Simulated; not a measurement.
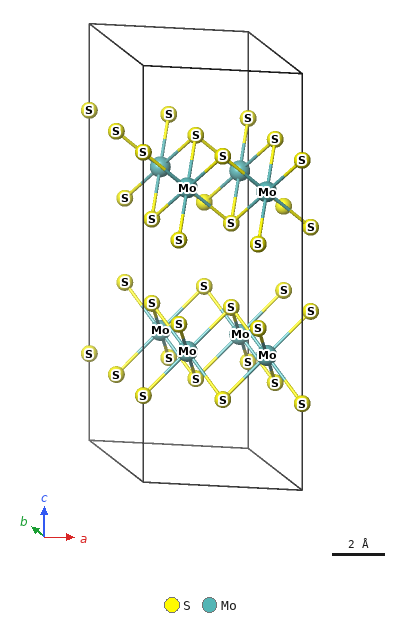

**Figure 1.** The structure (ball-and-stick view of the 2 × 2 repeat of the cell, with the vacuum cut short, seen slightly off an axis; bonded neighbours outside the cell are drawn too). An atom can appear more than once, as a periodic image.

## Single-point calculation, with input and output: MoS2

The run: single-point calculation of MoS2 (slab, 6 atoms in the cell). Method and program: DFT, LDA, dispersion d3bj, plane waves, PAW, no spin polarisation.

The structure derives from an entry of the Crystallography Open Database. Figures and captions count atoms from 1; the log counts them from 0 in places.

### Log
```
Warning: the engine holds no damping parameters fitted to this dispersion correction and functional, so the run takes those fitted to pbe (hamiltonian.dispersion, under Limitations)
Engine: dft, aarch64-unknown-linux-gnu
Pseudopotentials: kind: paw
Pseudopotential: S, paw, valence charge 6, recommended cutoff 420 eV (normal), S.paw
Pseudopotential: Mo, paw, valence charge 14, recommended cutoff 420 eV (normal), Mo.paw
Functional definition: SPW92
  exchange = slater_x
  correlation = pw_c
Crystal: 6 atoms, lattice volume = 387.158 Å³
Basis set: ecut = 420 eV, 7531 PW (Γ)
Bands: 32, of which v1, the nominal top of the filled ones, is band 26 counted from 1 (25 counted from 0)
Symmetry: 12 space group operations
Space group: P-6m2 (ITA 187), of the structure as read, at distance tolerance 7.3e-5 Å
k-points: 37 of 324 (time reversal used)
Non-local potential: S, projectors of the file, l = 0: 2, l = 1: 2, l = 2: 2
Non-local potential: Mo, projectors of the file, l = 0: 3, l = 1: 2, l = 2: 2, l = 3: 1
PAW form: soft (Blöchl's): semilocal exchange-correlation on the pseudo side does not see the compensation charge
PAW frozen core: S, regenerated for the run's functional, and the local potential with it (the file was generated under x = pbe(κ = 0.804, μ = 0.2195149727645171), c = pbe(β = 0.06672455060314922))
PAW frozen core: Mo, regenerated for the run's functional, and the local potential with it (the file was generated under x = pbe(κ = 0.804, μ = 0.2195149727645171), c = pbe(β = 0.06672455060314922))
PAW one-centre angular grid: S, 110 points (default); XC on 64 Gauss nodes
PAW one-centre angular grid: Mo, 590 points (default); XC on 64 Gauss nodes
Initial density: superposition of atomic densities (neutral atoms: chi_scale 0, normalization atom), corrected by the library's trained network
Initial wavefunctions: pseudopotential atomic-orbital guess
Functional: x = slater, c = lda
SCF iter   1: F=—  HF=-13170.037701 eV  |F-HF|=—  |Δ(HF+E_count)|=         —  Δρ=3.62e-3  dr2=4.68e-2  ethr=1.77e-3  ⟨swp⟩=14.0  Hψ=9089  notcnv=0
preconditioner: auto → LDOS  [metal: Δε(μ)=0.024 eV  Ē_g=7.337 eV  σ=0.100 eV  W_gap=0.13  n_scr=28 (ndim 8)  ℏωp=11.3 eV  f_vac=0.702  D(μ)=2.24/eV (n_scr^D=14)  β→1.0]
SCF iter   2: F=—  HF=-13170.036916 eV  |F-HF|=—  |Δ(HF+E_count)|=   7.85e-4  Δρ=1.24e-3  dr2=8.82e-3  ethr=9.00e-5  ⟨swp⟩=3.8  Hψ=3297  notcnv=0  defer=13
SCF iter   3: F=—  HF=-13170.035172 eV  |F-HF|=—  |Δ(HF+E_count)|=   1.74e-3  Δρ=4.54e-4  dr2=1.80e-3  ethr=1.70e-5  ⟨swp⟩=3.2  Hψ=2660  notcnv=0  defer=13
SCF iter   4: F=—  HF=-13170.034916 eV  |F-HF|=—  |Δ(HF+E_count)|=   2.56e-4  Δρ=1.09e-4  dr2=4.97e-5  ethr=3.47e-6  ⟨swp⟩=2.9  Hψ=2076  notcnv=0  defer=13
SCF iter   5: F=—  HF=-13170.034830 eV  |F-HF|=—  |Δ(HF+E_count)|=   8.58e-5  Δρ=2.17e-5  dr2=2.08e-6  ethr=9.57e-8  ⟨swp⟩=3.2  Hψ=2726  notcnv=0  defer=13
SCF iter   6: F=—  HF=-13170.034830 eV  |F-HF|=—  |Δ(HF+E_count)|=   1.62e-7  Δρ=5.81e-6  dr2=1.60e-7  ethr=3.99e-9  ⟨swp⟩=3.6  Hψ=2918  notcnv=0  defer=13
SCF iter   7: F=-13170.034830 eV  HF=-13170.034830 eV  |F-HF|=6.12e-9  |Δ(HF+E_count)|=   4.42e-8  Δρ=1.36e-6  dr2=5.80e-9  ethr=1.92e-10  ⟨swp⟩=13.9  Hψ=7725  notcnv=0
SCF 1 converged in 7 iterations: F = -13170.034830 eV  dr2 = 5.80e-9
  greatest PAW one-centre occupation: 0.999 electrons in one spin orbital (limit 2), on the Mo atom at site 4 (counted from 0), in its partial waves of l = 0
```

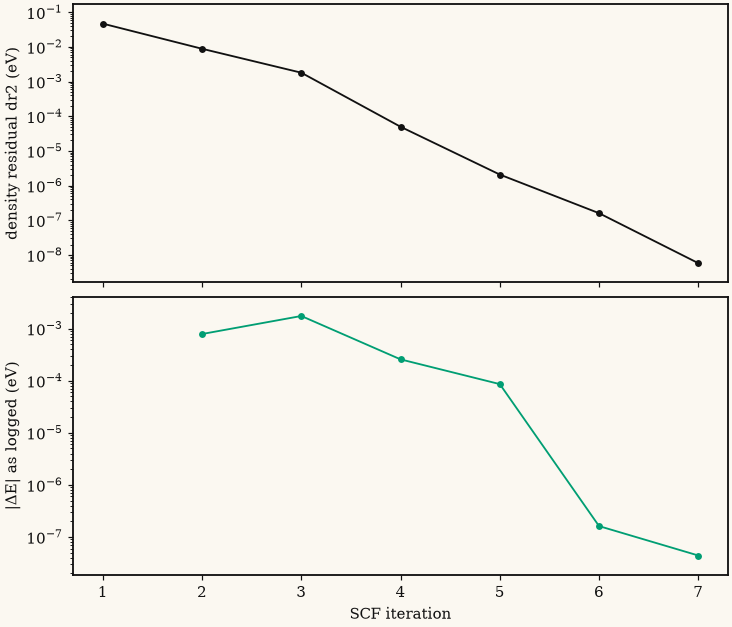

**Figure 2.** Convergence of the self-consistent field: density residual dr2 and size of the energy change against the SCF iteration. The residual falls at every step.

```
SCF converged after 7 iterations
Free energy (F): -13170.034830 eV
Harris-Foulkes:  -13170.034830 eV  (|F-HF|=6.12e-9)
Internal energy: -13170.023802 eV  (E = F + TS)
E sigma→0 (E₀):  -13170.029316 eV
Entropy (-TS):   -0.011029 eV (-1.838 meV/atom)
Fermi energy:    -5.338759 eV
--- Per-component energies (eV) ---
  E_band       = -1163.236137
  E_kinetic    = 1312.387636
  E_local      = -214272.205801  (includes V_loc(G=0)·N_el)
  E_nonlocal   = 412.994186
  E_hartree    = 106254.190329
  E_xc         = -750.267204
  E_vxc        = -808.766723  (∫ρ·V_xc dr)
  E_paw        = -8453.434089  (= ΣΔE_a)
  E_vpaw       = -316.025657  (= ΣTr[D̂ρ^β])
  E_aug_tail   = 0.000061  (compensation charges beyond the density's cutoff)
  E_ewald      = 102326.916951
  E_disp       = -2.164293  (pairwise vdW)
  E_core_change = 1.558423  (= ΣΔE_core)
  E_smearing   = -0.011029  (= −TS)
  E_closure    = -0.000000  (closes the sum)
  Σ components = -13170.034830   (vs F -13170.034830, Δ=0.00e0)
--- Forces (eV/Å), atoms counted from 1 ---
  atom   1  S     -0.00000000     0.00000000     0.58417658
  atom   2  Mo    -0.00000000     0.00000000     0.00517395
  atom   3  S      0.00000000     0.00000000    -0.44550466
  atom   4  S      0.00000000    -0.00000000     0.44550466
  atom   5  Mo    -0.00000000     0.00000000    -0.00517395
  atom   6  S     -0.00000000     0.00000000    -0.58417658
  max |Σ_I F_I| component: 1.11e-16 eV/Å
--- 2D stress c σ (N/m, compression-positive) ---
       -9.877274      -0.000000      -0.000000
       -0.000000      -9.877274       0.000000
        0.000000       0.000000       0.000000
  P = ½ c Tr σ = -9.8773 N/m
--- Band table (eV; the first three rows and the last of 37) ---
  k-point 0: bands = ["-66.9488", "-66.9488", "-41.1051", "-41.1051", "-40.9365", "-40.9365", "-40.9365", "-40.9365", "-20.3003", "-20.2216", "-19.1816", "-19.0621", "-12.0385", "-11.6828", "-9.0564", "-9.0564", "-9.0503", "-9.0503", "-8.8713", "-8.0667", "-6.6936", "-6.2024", "-6.2024", "-6.1998", "-6.1998", "-6.1071", "-5.3778", "-5.3778", "-5.3331", "-5.3331", "-2.1242", "-2.1242"]
  k-point 1: bands = ["-66.9474", "-66.9474", "-41.1025", "-41.1025", "-40.9498", "-40.9498", "-40.9395", "-40.9395", "-20.2492", "-20.1703", "-19.1621", "-19.0441", "-11.9732", "-11.6162", "-9.4499", "-9.2806", "-9.0260", "-9.0195", "-8.5234", "-7.8893", "-6.7424", "-6.4991", "-6.4401", "-6.4015", "-6.3929", "-6.1345", "-5.3180", "-5.2222", "-5.1918", "-5.1519", "-2.3194", "-2.2223"]
  k-point 2: bands = ["-66.9435", "-66.9435", "-41.0950", "-41.0950", "-40.9879", "-40.9879", "-40.9482", "-40.9482", "-20.0991", "-20.0195", "-19.1049", "-18.9913", "-11.7841", "-11.4236", "-9.9118", "-9.7050", "-8.9483", "-8.9406", "-8.2211", "-7.6937", "-7.2531", "-7.1337", "-6.7441", "-6.7306", "-6.5931", "-6.1865", "-5.2328", "-5.0530", "-4.8873", "-4.8492", "-2.7371", "-2.5817"]
  k-point 36: bands = ["-66.8973", "-66.8973", "-41.2348", "-41.2348", "-41.2343", "-41.2343", "-41.0075", "-41.0075", "-18.0669", "-17.9726", "-17.9726", "-17.9350", "-11.1153", "-11.0394", "-11.0350", "-11.0120", "-10.9052", "-10.8331", "-9.6121", "-9.2456", "-9.2092", "-9.2091", "-9.1191", "-8.8859", "-5.0211", "-5.0138", "-4.8148", "-4.8085", "-4.3453", "-4.3345", "-2.2692", "-2.2534"]
```

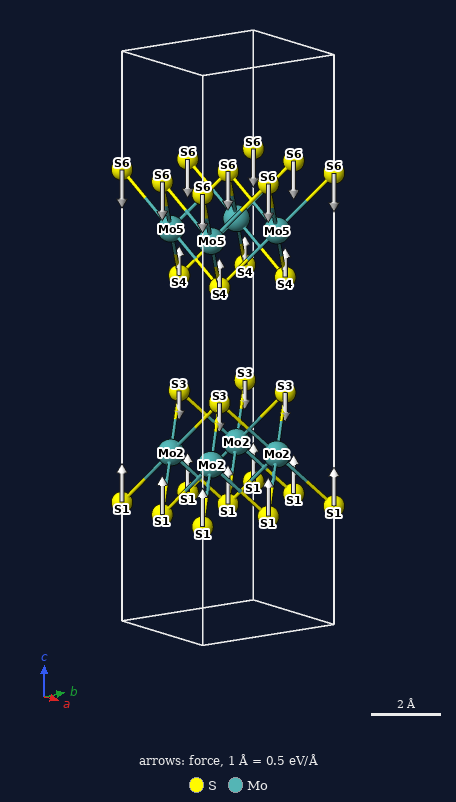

**Figure 3.** Forces on the atoms as white arrows (ball-and-stick view of the 2 × 2 repeat of the cell, with the vacuum cut short, seen slightly off an axis; atoms are numbered from 1 in the order of the input); the smallest are left out. The largest act on S1, S6 (0.58 eV/Å); S3, S4 (0.45 eV/Å). The geometry is not a stationary point of this energy.

This output came from the following input.

### Input
```yaml
crystal:
  lattice:
    - [3.1356825285, 0.0, 0.0]
    - [-1.5678412643, 2.7155807279, 0.0]
    - [0.0, 0.0, 45.4667540098]
  atoms:
    - { symbol: S, position: [0.0, 0.0, 0.3919450657] }
    - { symbol: Mo, position: [0.6666666667, 0.3333333333, 0.42734583] }
    - { symbol: S, position: [0.3333333333, 0.6666666667, 0.4626043572] }
    - { symbol: S, position: [0.3333333333, 0.6666666667, 0.5373956416] }
    - { symbol: Mo, position: [0.6666666667, 0.3333333333, 0.572654171] }
    - { symbol: S, position: [0.0, 0.0, 0.6080549346] }
  periodic: [true, true, false]
basis:
  ecutwfc: 420
kpoints:
  mp_grid: { grid: [18, 18, 1] }
hamiltonian:
  xc: lda
  dispersion: d3bj
scf:
  occupations: { method: gaussian, width: 0.1 }
output:
  forces: true
  eigenvalues: true
  stress: true
```

Run as:
```bash
dft run input.yaml --threads 2 --pin off --max-ram 5120MiB --backend cpu --events-out ev --progress --plain --runs-dir out
```

### Key numbers

| quantity | value |
| --- | --- |
| outcome | converged |
| electrons treated | 52 |
| free energy | −13170.0348 eV |
| Fermi energy | −5.339 eV |
| gap on the k-point mesh | none (metallic) |
| largest force (length of the vector) | 0.584 eV/Å |
| hardware | 2 threads of Arm Neoverse V1, 24 GiB of memory available, shared host |
| wall time | 24 s (CPU time 47 s) |
| peak memory | 0.68 GiB |

Settings chosen away from the usual ones: hamiltonian.xc set to lda (from pbe). Notes on the run: the dispersion correction has no parameters fitted for this combination and takes those fitted for PBE.
